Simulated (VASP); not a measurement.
# Atoms in KNi₂S₂

KNi₂S₂ in the tetragonal space group I4/mmm, a = 3.743 Å and c = 12.273 Å. This is the relaxed structure, by PBEsol in VASP.

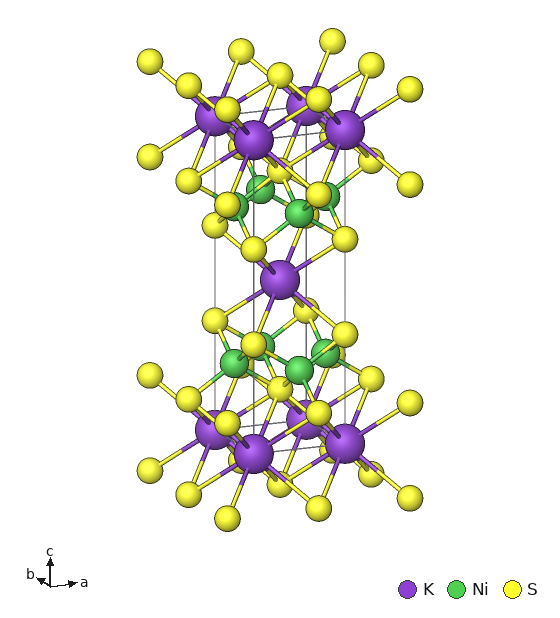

Thin lines mark the conventional cell. Atoms beyond the cell are drawn where they complete the neighbours of those inside.

**By how many S atoms is K surrounded, and in which shape?** Eight S, at the corners of a regular cube, 3.24 Å away.

**How many S atoms surround each Ni, and how are they arranged?** Four S, at the corners of a tetrahedron, 2.22 Å away.

**And seen from S: to which atoms is it bound?** To four K and four Ni.

Cost of the run (VASP, cell relaxation, PBEsol, spin-polarised, KNi2S2, 5 atoms, k-mesh 8×8×8, cutoff 450 eV): 92 s of wall time on 8 MPI ranks of AMD EPYC 7R43 (Zen 3), shared host.
